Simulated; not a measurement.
**GeP+ (triplet): from Hartree-Fock to the top rungs at distance Ge1–P2 = 1.833 Å, cc-pVDZ**

How much of the correlation energy of GeP+ (triplet) does each wave-function method recover here?

Program: an electronic-structure code, Gaussian basis. Level of theory: cc-pVDZ, core rule «outside noble gas», up to 19 orbitals frozen. These are calculated values, not measurements.

To be run: UHF; CCSD(T) on ROHF; CCSD(T) on UHF; BCCD(T) on ROHF; CISD as a restricted active space (open shells left free, so some higher excitations enter); CCSDT(Q) on ROHF; CCSDT(Q) on UHF; CCSDTQ on ROHF; CCSDTQ on UHF; CASSCF and MRCISD+Q, 4 electrons in 4 orbitals; CASSCF and NEVPT2, 4 electrons in 4 orbitals; CASSCF and MRCISD+Q, 8 electrons in 8 orbitals; CASSCF and NEVPT2, 8 electrons in 8 orbitals; Full CI.

7 further runs of the same task are left out: 4 for a known fault of the program, 3 that didn't finish. Runs told in other sessions of the task aren't counted.

## Step 1: What is computed

The geometry derives from a PBE0/def2-TZVP stationary point (not a proven minimum). One bond is set to the value named and the two fragments are kept rigid. No spin-orbit coupling is included. The filled d shell of Ge may be among the frozen orbitals whatever the setting's name suggests.

2 atoms, charge 1, spin multiplicity 3.

Atoms are counted from 1 here; the program's logs count them from 0.

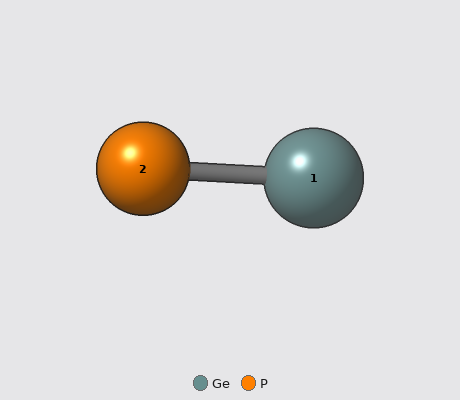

The geometry (germanium teal, phosphorus orange); atoms are numbered from 1 in the order of the file.

In the tables R marks a restricted open-shell determinant and U an unrestricted one; 'pair' is the active space of 4 electrons in 4 orbitals; 'valence' is the active space of 8 electrons in 8 orbitals; energies count from the table's Hartree-Fock row.

## Step 2: UHF

Contents of in.yaml:

```yaml
crystal:
  periodic: [false, false, false]
  atoms:
    - {symbol: Ge, position_ang: [0.000000, 0.000000, 0.000000]}
    - {symbol: P, position_ang: [0.000000, 0.000000, 1.833000]}
basis:
  gaussian: {orbitals: cc-pVDZ}
total_charge: 1
magnetization: {spin_polarized: true, initial_magnetization: 2}
hamiltonian: {xc: hf}
output: {orbitals: {seedname: orbitals}}
```

Started as:

```console
dft run in.yaml --threads 1 --pin off --events-out ev --progress --plain --max-ram 4096MiB --backend cpu
```

Standard output:

```text
Functional definition: HF
  name "HF"
  cite "Fock, Z. Phys. 61, 126 (1930) doi:10.1007/BF01340294"
  parent pbe
  exchange = exact_x
  correlation = 0
521 factors; integrals over basis functions are off by at most 1.1e-3 eV
mean field evaluation 1: about -65732.7645 eV, gradient 1.0e1 eV
mean field evaluation 2: about -65732.8688 eV, gradient 1.0e1 eV
mean field evaluation 4: about -65733.7598 eV, gradient 1.3e0 eV
mean field evaluation 8: about -65733.7875 eV, gradient 1.3e-1 eV
mean field evaluation 16: about -65733.7897 eV, gradient 1.2e-5 eV
mean field evaluation 32: about -65733.7584 eV, gradient 1.3e-1 eV
mean field evaluation 64: about -65733.2723 eV, gradient 2.2e0 eV
mean field evaluation 96: about -65733.4642 eV, gradient 1.2e0 eV
mean field evaluation 128: about -65733.6787 eV, gradient 4.0e-1 eV
mean field -65733.78966187 eV, -2415.6722141108 hartree, gradient 4.6e-6 eV, S^2 2.016639; 3 other end points of the search recorded, 0 dependent functions left out
reference -65733.78966187 eV, -2415.6722141108 hartree; 24, 22 occupied and 21, 23 virtual orbitals, 521 factors
Total energy: -65733.78966187 eV, -2415.6722141108 hartree
```

Run time: 1.7 s. Hardware: 1 thread of AMD EPYC 7R13, shared host.

From the report: ⟨S²⟩ of the determinant 2.017 (pure triplet: 2.00).

## Step 3: CCSD(T) on ROHF

Contents of in.yaml:

```yaml
crystal:
  periodic: [false, false, false]
  atoms:
    - {symbol: Ge, position_ang: [0.000000, 0.000000, 0.000000]}
    - {symbol: P, position_ang: [0.000000, 0.000000, 1.833000]}
basis:
  gaussian: {orbitals: cc-pVDZ}
total_charge: 1
magnetization: {spin_polarized: false, initial_magnetization: 2}
correlation: {method: ccsd_t, electrons: outside_noble_gas}
```

Same command.

Standard output, cut to the lines that bear on the results:

```text
Functional definition: HF
  name "HF"
  cite "Fock, Z. Phys. 61, 126 (1930) doi:10.1007/BF01340294"
  parent pbe
[...]
521 factors; integrals over basis functions are off by at most 1.1e-3 eV
[...]
mean field -65733.63594395 eV, -2415.6665650815 hartree, gradient 2.3e-6 eV, S^2 2.000000; 10 other end points of the search recorded, 0 dependent functions left out
[...]
determinant -65733.63594395 eV, -2415.6665650815 hartree, with singles and doubles -65738.25069283 eV, -2415.8361539748 hartree
determinant -65733.38493960 eV, -2415.6573408417 hartree, with singles and doubles -65737.54984903 eV, -2415.8103984403 hartree
determinant -65730.58874750 eV, -2415.5545826775 hartree, with singles and doubles -65735.26491661 eV, -2415.7264287227 hartree
19 core orbitals not correlated: weight in the atoms' cores, before any rotation towards them, 0.997 or more for the frozen orbitals, at most 0.003 for the correlated occupied ones
reference -65733.63594395 eV, -2415.6665650815 hartree; 5, 3 occupied and 21, 23 virtual orbitals, 521 factors
second order -3.88918687 eV of doubles, -0.08828520 eV of singles
cycle   1  -4.61476074 eV  change   -1.2e-5 eV  update   1.2e-3
[...]
cycle   7  -4.61505463 eV  change    6.7e-6 eV  update   4.8e-6
perturbative correction -0.22895067 eV, -0.0084137821 hartree
Total energy: -65738.47994926 eV, -2415.8445789931 hartree
```

Wall time 4.3 s (1 thread of AMD EPYC 7R13, shared host).

From the report: correlation -4.8440 eV; T1 0.028; largest double amplitude 0.10.

## Step 4: CCSD(T) on UHF

in.yaml, as its differences from that of step 3:

```diff
@@ -8,3 +8,3 @@
 total_charge: 1
-magnetization: {spin_polarized: false, initial_magnetization: 2}
+magnetization: {spin_polarized: true, initial_magnetization: 2}
 correlation: {method: ccsd_t, electrons: outside_noble_gas}
```

The command is unchanged.

Standard output, cut to the lines that bear on the results:

```text
Functional definition: HF
  name "HF"
  cite "Fock, Z. Phys. 61, 126 (1930) doi:10.1007/BF01340294"
  parent pbe
[...]
521 factors; integrals over basis functions are off by at most 1.1e-3 eV
[...]
mean field -65733.78966187 eV, -2415.6722141108 hartree, gradient 4.8e-6 eV, S^2 2.016639; 16 other end points of the search recorded, 0 dependent functions left out
determinant -65733.78966187 eV, -2415.6722141108 hartree, with singles and doubles -65738.26518372 eV, -2415.8366865050 hartree
determinant -65733.49511162 eV, -2415.6613895888 hartree, with singles and doubles -65737.55508023 eV, -2415.8105906831 hartree
determinant -65730.71133053 eV, -2415.5590875205 hartree, with singles and doubles -65735.26601471 eV, -2415.7264690769 hartree
determinant -65730.70650868 eV, -2415.5589103210 hartree, with singles and doubles -65735.26970417 eV, -2415.7266046620 hartree
determinant -65730.64646420 eV, -2415.5567037268 hartree, with singles and doubles -65734.23833796 eV, -2415.6887026531 hartree
determinant -65730.34143046 eV, -2415.5454939439 hartree, with singles and doubles -65734.11905969 eV, -2415.6843192574 hartree
19 core orbitals not correlated: weight in the atoms' cores, before any rotation towards them, 0.997 or more for the frozen orbitals, at most 0.003 for the correlated occupied ones
reference -65733.78966187 eV, -2415.6722141108 hartree; 5, 3 occupied and 21, 23 virtual orbitals, 521 factors
second order -3.78138492 eV of doubles, -0.00000000 eV of singles
cycle   1  -4.47555650 eV  change   -3.5e-5 eV  update   8.0e-4
[...]
cycle   8  -4.47570934 eV  change    1.4e-6 eV  update   1.1e-6
perturbative correction -0.21940814 eV, -0.0080631003 hartree
Total energy: -65738.48477934 eV, -2415.8447564955 hartree
```

Wall time 5.5 s (1 thread of AMD EPYC 7R13, shared host).

From the report: ⟨S²⟩ of the determinant 2.017 (pure triplet: 2.00); correlation -4.6951 eV; T1 0.022; largest double amplitude 0.10.

## Step 5: BCCD(T) on ROHF

in.yaml, as its differences from that of step 4:

```diff
@@ -8,3 +8,3 @@
 total_charge: 1
-magnetization: {spin_polarized: true, initial_magnetization: 2}
-correlation: {method: ccsd_t, electrons: outside_noble_gas}
+magnetization: {spin_polarized: false, initial_magnetization: 2}
+correlation: {method: bccd_t, electrons: outside_noble_gas}
```

Launched as before.

Standard output, cut to the lines that bear on the results:

```text
Functional definition: HF
  name "HF"
  cite "Fock, Z. Phys. 61, 126 (1930) doi:10.1007/BF01340294"
  parent pbe
[...]
521 factors; integrals over basis functions are off by at most 1.1e-3 eV
[...]
mean field -65733.63594395 eV, -2415.6665650815 hartree, gradient 2.3e-6 eV, S^2 2.000000; 10 other end points of the search recorded, 0 dependent functions left out
[...]
determinant -65733.63594395 eV, -2415.6665650815 hartree, with singles and doubles -65738.25069283 eV, -2415.8361539748 hartree
determinant -65733.38493960 eV, -2415.6573408417 hartree, with singles and doubles -65737.54984903 eV, -2415.8103984403 hartree
determinant -65730.58874750 eV, -2415.5545826775 hartree, with singles and doubles -65735.26491661 eV, -2415.7264287227 hartree
19 core orbitals not correlated: weight in the atoms' cores, before any rotation towards them, 0.997 or more for the frozen orbitals, at most 0.003 for the correlated occupied ones
reference -65733.63594395 eV, -2415.6665650815 hartree; 5, 3 occupied and 21, 23 virtual orbitals, 521 factors
second order -3.88918687 eV of doubles, -0.08828520 eV of singles
cycle   1  -4.60946858 eV  change    5.3e-3 eV  update   1.5e-2
[...]
cycle  10  -4.60933031 eV  change   -1.3e-6 eV  update   6.9e-6
perturbative correction -0.23217068 eV, -0.0085321153 hartree
Total energy: -65738.47744494 eV, -2415.8444869613 hartree
```

It took 4.4 s on 1 thread of AMD EPYC 7R13, shared host.

From the report: correlation -4.8415 eV; largest double amplitude 0.10.

## Step 6: CISD as a restricted active space (open shells left free, so some higher excitations enter)

in.yaml, as its differences from that of step 5:

```diff
@@ -9,2 +9,2 @@
 magnetization: {spin_polarized: false, initial_magnetization: 2}
-correlation: {method: bccd_t, electrons: outside_noble_gas}
+correlation: {active_space: {ras: {orbitals: [3, 2, 21], electrons: 8, max_holes: 2, max_particles: 2}, fixed_orbitals: true}}
```

Launched as before.

Standard output:

```text
Functional definition: HF
  name "HF"
  cite "Fock, Z. Phys. 61, 126 (1930) doi:10.1007/BF01340294"
  parent pbe
  exchange = exact_x
  correlation = 0
521 factors; integrals over basis functions are off by at most 1.1e-3 eV
mean field evaluation 1: about -65732.8075 eV, gradient 1.2e1 eV
mean field evaluation 2: about -65732.9093 eV, gradient 1.1e1 eV
mean field evaluation 4: about -65733.6050 eV, gradient 1.5e0 eV
mean field evaluation 8: about -65733.6328 eV, gradient 1.8e-1 eV
mean field evaluation 16: about -65732.7673 eV, gradient 1.0e1 eV
mean field evaluation 32: about -65733.6359 eV, gradient 8.4e-7 eV
mean field evaluation 64: about -65733.6015 eV, gradient 1.2e0 eV
mean field -65733.63594395 eV, -2415.6665650815 hartree, gradient 2.3e-6 eV, S^2 2.000000; 9 other end points of the search recorded, 0 dependent functions left out
reference -65733.63594395 eV, -2415.6665650815 hartree; 24, 22 occupied and 21, 23 virtual orbitals, 521 factors
state -65738.00603653 eV, -2415.8271630218 hartree
Total energy: -65738.00603653 eV, -2415.8271630218 hartree
```

It took 1.9 s on 1 thread of AMD EPYC 7R13, shared host.

From the report: 9,568 determinants.

## Step 7: CCSDT(Q) on ROHF

in.yaml, as its differences from that of step 6:

```diff
@@ -9,2 +9,2 @@
 magnetization: {spin_polarized: false, initial_magnetization: 2}
-correlation: {active_space: {ras: {orbitals: [3, 2, 21], electrons: 8, max_holes: 2, max_particles: 2}, fixed_orbitals: true}}
+correlation: {method: ccsdt_q, electrons: outside_noble_gas}
```

The command is unchanged.

Standard output, cut to the lines that bear on the results:

```text
Functional definition: HF
  name "HF"
  cite "Fock, Z. Phys. 61, 126 (1930) doi:10.1007/BF01340294"
  parent pbe
[...]
859 factors; integrals over basis functions are off by at most 1.9e-7 eV
[...]
mean field -65733.63609644 eV, -2415.6665706854 hartree, gradient 6.8e-6 eV, S^2 2.000000; 10 other end points of the search recorded, 0 dependent functions left out
[...]
determinant -65733.63609644 eV, -2415.6665706854 hartree, with singles and doubles -65738.25085331 eV, -2415.8361598723 hartree
determinant -65733.38509377 eV, -2415.6573465072 hartree, with singles and doubles -65737.55001229 eV, -2415.8104044397 hartree
determinant -65730.58891186 eV, -2415.5545887176 hartree, with singles and doubles -65735.26507454 eV, -2415.7264345265 hartree
19 core orbitals not correlated: weight in the atoms' cores, before any rotation towards them, 0.997 or more for the frozen orbitals, at most 0.003 for the correlated occupied ones
reference -65733.63609644 eV, -2415.6665706854 hartree; 5, 3 occupied and 21, 23 virtual orbitals, 859 factors
second order -3.88919411 eV of doubles, -0.08828610 eV of singles
cycle   1  -4.37263268 eV  change   -3.9e-1 eV  update   9.0e-2
[...]
cycle  19  -4.87673694 eV  change    1.4e-7 eV  update   4.2e-7
perturbative correction -0.01732621 eV, -0.0006367264 hartree
Total energy: -65738.53015959 eV, -2415.8464241887 hartree
```

It took 8.5 s on 1 thread of AMD EPYC 7R13, shared host.

From the report: correlation -4.8941 eV; T1 0.030; largest double amplitude 0.11.

## Step 8: CCSDT(Q) on UHF

in.yaml, as its differences from that of step 7:

```diff
@@ -8,3 +8,3 @@
 total_charge: 1
-magnetization: {spin_polarized: false, initial_magnetization: 2}
+magnetization: {spin_polarized: true, initial_magnetization: 2}
 correlation: {method: ccsdt_q, electrons: outside_noble_gas}
```

The command is unchanged.

Standard output, cut to the lines that bear on the results:

```text
Functional definition: HF
  name "HF"
  cite "Fock, Z. Phys. 61, 126 (1930) doi:10.1007/BF01340294"
  parent pbe
[...]
859 factors; integrals over basis functions are off by at most 1.9e-7 eV
[...]
mean field -65733.78981602 eV, -2415.6722197756 hartree, gradient 9.1e-6 eV, S^2 2.016640; 16 other end points of the search recorded, 0 dependent functions left out
determinant -65733.78981602 eV, -2415.6722197756 hartree, with singles and doubles -65738.26534428 eV, -2415.8366924056 hartree
determinant -65733.49526725 eV, -2415.6613953082 hartree, with singles and doubles -65737.55524350 eV, -2415.8105966832 hartree
determinant -65730.71149440 eV, -2415.5590935426 hartree, with singles and doubles -65735.26621172 eV, -2415.7264763169 hartree
determinant -65730.70667406 eV, -2415.5589163986 hartree, with singles and doubles -65735.26986603 eV, -2415.7266106102 hartree
determinant -65730.64661399 eV, -2415.5567092315 hartree, with singles and doubles -65734.23851848 eV, -2415.6887092869 hartree
determinant -65730.34158869 eV, -2415.5454997585 hartree, with singles and doubles -65734.11949469 eV, -2415.6843352433 hartree
19 core orbitals not correlated: weight in the atoms' cores, before any rotation towards them, 0.997 or more for the frozen orbitals, at most 0.003 for the correlated occupied ones
reference -65733.78981602 eV, -2415.6722197756 hartree; 5, 3 occupied and 21, 23 virtual orbitals, 859 factors
second order -3.78139034 eV of doubles, -0.00000000 eV of singles
cycle   1  -4.22626831 eV  change   -4.4e-1 eV  update   8.8e-2
[...]
cycle  18  -4.72977083 eV  change    4.1e-7 eV  update   9.1e-7
perturbative correction -0.01749204 eV, -0.0006428208 hartree
Total energy: -65738.53707889 eV, -2415.8466784684 hartree
```

It took 10 s on 1 thread of AMD EPYC 7R13, shared host.

From the report: ⟨S²⟩ of the determinant 2.017 (pure triplet: 2.00); correlation -4.7473 eV; T1 0.023; largest double amplitude 0.11.

## Step 9: CCSDTQ on ROHF

in.yaml, as its differences from that of step 8:

```diff
@@ -8,3 +8,3 @@
 total_charge: 1
-magnetization: {spin_polarized: true, initial_magnetization: 2}
-correlation: {method: ccsdt_q, electrons: outside_noble_gas}
+magnetization: {spin_polarized: false, initial_magnetization: 2}
+correlation: {method: ccsdtq, electrons: outside_noble_gas}
```

Started as:

```console
dft run in.yaml --threads 2 --pin off --events-out ev --progress --plain --max-ram 24576MiB --backend cuda --devices 0, --max-vram 18GiB
```

Standard output, cut to the lines that bear on the results:

```text
Functional definition: HF
  name "HF"
  cite "Fock, Z. Phys. 61, 126 (1930) doi:10.1007/BF01340294"
  parent pbe
[...]
859 factors; integrals over basis functions are off by at most 1.9e-7 eV
[...]
mean field -65733.63609644 eV, -2415.6665706854 hartree, gradient 6.8e-6 eV, S^2 2.000000; 10 other end points of the search recorded, 0 dependent functions left out
[...]
determinant -65733.63609644 eV, -2415.6665706854 hartree, with singles and doubles -65738.25085137 eV, -2415.8361598011 hartree
determinant -65733.38509377 eV, -2415.6573465072 hartree, with singles and doubles -65737.55001025 eV, -2415.8104043648 hartree
determinant -65730.58891186 eV, -2415.5545887176 hartree, with singles and doubles -65735.26507199 eV, -2415.7264344325 hartree
19 core orbitals not correlated: weight in the atoms' cores, before any rotation towards them, 0.997 or more for the frozen orbitals, at most 0.003 for the correlated occupied ones
reference -65733.63609644 eV, -2415.6665706854 hartree; 5, 3 occupied and 21, 23 virtual orbitals, 859 factors
second order -3.88919411 eV of doubles, -0.08828610 eV of singles
cycle   1  -4.37263429 eV  change   -3.9e-1 eV  update   9.0e-2
[...]
cycle  21  -4.89507105 eV  change   -6.3e-7 eV  update   4.1e-7
Total energy: -65738.53116749 eV, -2415.8464612286 hartree
```

Wall time 32 s (1 × H100 (card shared with other runs) with 2 threads of AMD EPYC 7R13, shared host); peak host memory 0.85 GiB.

From the report: correlation -4.8951 eV; T1 0.029; largest double amplitude 0.11.

## Step 10: CCSDTQ on UHF

in.yaml, as its differences from that of step 9:

```diff
@@ -8,3 +8,3 @@
 total_charge: 1
-magnetization: {spin_polarized: false, initial_magnetization: 2}
+magnetization: {spin_polarized: true, initial_magnetization: 2}
 correlation: {method: ccsdtq, electrons: outside_noble_gas}
```

Same command.

Standard output, cut to the lines that bear on the results:

```text
Functional definition: HF
  name "HF"
  cite "Fock, Z. Phys. 61, 126 (1930) doi:10.1007/BF01340294"
  parent pbe
[...]
859 factors; integrals over basis functions are off by at most 1.9e-7 eV
[...]
mean field -65733.78981602 eV, -2415.6722197756 hartree, gradient 9.1e-6 eV, S^2 2.016640; 16 other end points of the search recorded, 0 dependent functions left out
determinant -65733.78981602 eV, -2415.6722197756 hartree, with singles and doubles -65738.26534225 eV, -2415.8366923311 hartree
determinant -65733.49526725 eV, -2415.6613953082 hartree, with singles and doubles -65737.55524144 eV, -2415.8105966076 hartree
determinant -65730.71149440 eV, -2415.5590935426 hartree, with singles and doubles -65735.26620853 eV, -2415.7264761997 hartree
determinant -65730.70667406 eV, -2415.5589163986 hartree, with singles and doubles -65735.26986334 eV, -2415.7266105115 hartree
determinant -65730.64661399 eV, -2415.5567092315 hartree, with singles and doubles -65734.23851532 eV, -2415.6887091708 hartree
determinant -65730.34158869 eV, -2415.5454997585 hartree, with singles and doubles -65734.11949176 eV, -2415.6843351355 hartree
19 core orbitals not correlated: weight in the atoms' cores, before any rotation towards them, 0.997 or more for the frozen orbitals, at most 0.003 for the correlated occupied ones
reference -65733.78981602 eV, -2415.6722197756 hartree; 5, 3 occupied and 21, 23 virtual orbitals, 859 factors
second order -3.78139034 eV of doubles, -0.00000000 eV of singles
cycle   1  -4.22626980 eV  change   -4.4e-1 eV  update   8.8e-2
[...]
cycle  21  -4.74709767 eV  change   -5.7e-7 eV  update   4.8e-7
Total energy: -65738.53691369 eV, -2415.8466723974 hartree
```

Run time: 35 s. Hardware: 1 × H100 (card shared with other runs) with 2 threads of AMD EPYC 7R13, shared host; peak host memory 0.85 GiB.

From the report: ⟨S²⟩ of the determinant 2.017 (pure triplet: 2.00); correlation -4.7471 eV; T1 0.023; largest double amplitude 0.11.

## Step 11: CASSCF and MRCISD+Q, 4 electrons in 4 orbitals

Contents of in.yaml:

```yaml
crystal:
  periodic: [false, false, false]
  atoms:
    - {symbol: Ge, position_ang: [0.000000, 0.000000, 0.000000]}
    - {symbol: P, position_ang: [0.000000, 0.000000, 1.833000]}
basis:
  gaussian: {orbitals: cc-pVDZ}
total_charge: 1
magnetization: {spin_polarized: false, initial_magnetization: 2}
correlation: {method: fic_mrcisd_q, electrons: outside_noble_gas, active_space: {window: {electrons: 4, orbitals: 4}}}
```

Started as:

```console
dft run in.yaml --threads 1 --pin off --events-out ev --progress --plain --max-ram 4096MiB --backend cpu
```

Standard output, cut to the lines that bear on the results:

```text
Functional definition: HF
  name "HF"
  cite "Fock, Z. Phys. 61, 126 (1930) doi:10.1007/BF01340294"
  parent pbe
[...]
521 factors; integrals over basis functions are off by at most 1.1e-3 eV
[...]
mean field -65733.63594395 eV, -2415.6665650815 hartree, gradient 2.3e-6 eV, S^2 2.000000; 9 other end points of the search recorded, 0 dependent functions left out
reference -65733.63594395 eV, -2415.6665650815 hartree; 24, 22 occupied and 21, 23 virtual orbitals, 521 factors
state -65734.09523417 eV, -2415.6834436856 hartree
contracted CI cycle   1: correlation 0.00000000 eV, 0.0000000000 hartree, residual 1.31e1 eV
contracted CI cycle   2: correlation -3.74726381 eV, -0.1377094051 hartree, residual 2.69e0 eV
contracted CI cycle   3: correlation -3.92497801 eV, -0.1442402812 hartree, residual 7.04e-1 eV
[...]
contracted CI cycle   4: correlation -3.92978017 eV, -0.1444167577 hartree, residual 3.05e-1 eV
contracted CI cycle   5: correlation -3.93292711 eV, -0.1445324056 hartree, residual 1.31e-1 eV
contracted CI cycle   6: correlation -3.93347934 eV, -0.1445526994 hartree, residual 5.50e-2 eV
contracted CI cycle   7: correlation -3.93357681 eV, -0.1445562815 hartree, residual 2.25e-2 eV
contracted CI cycle   8: correlation -3.93359419 eV, -0.1445569202 hartree, residual 1.00e-2 eV
contracted CI cycle   9: correlation -3.93359715 eV, -0.1445570289 hartree, residual 3.65e-3 eV
contracted CI cycle  10: correlation -3.93359751 eV, -0.1445570424 hartree, residual 1.22e-3 eV
contracted CI cycle  11: correlation -3.93359756 eV, -0.1445570439 hartree, residual 4.01e-4 eV
state -65734.08174223 eV, -2415.6829478660 hartree; corrected -65738.44734514 eV, -2415.8433808138 hartree
state -65734.09523417 eV, -2415.6834436856 hartree; corrected -65738.45630835 eV, -2415.8437102058 hartree
[...]
Total energy: -65738.45630835 eV, -2415.8437102058 hartree
```

It took 5.5 s on 1 thread of AMD EPYC 7R13, shared host.

From the report: 16 determinants; active occupations 1.96, 1.01, 0.99, 0.04.

[end of part 1 of 2]
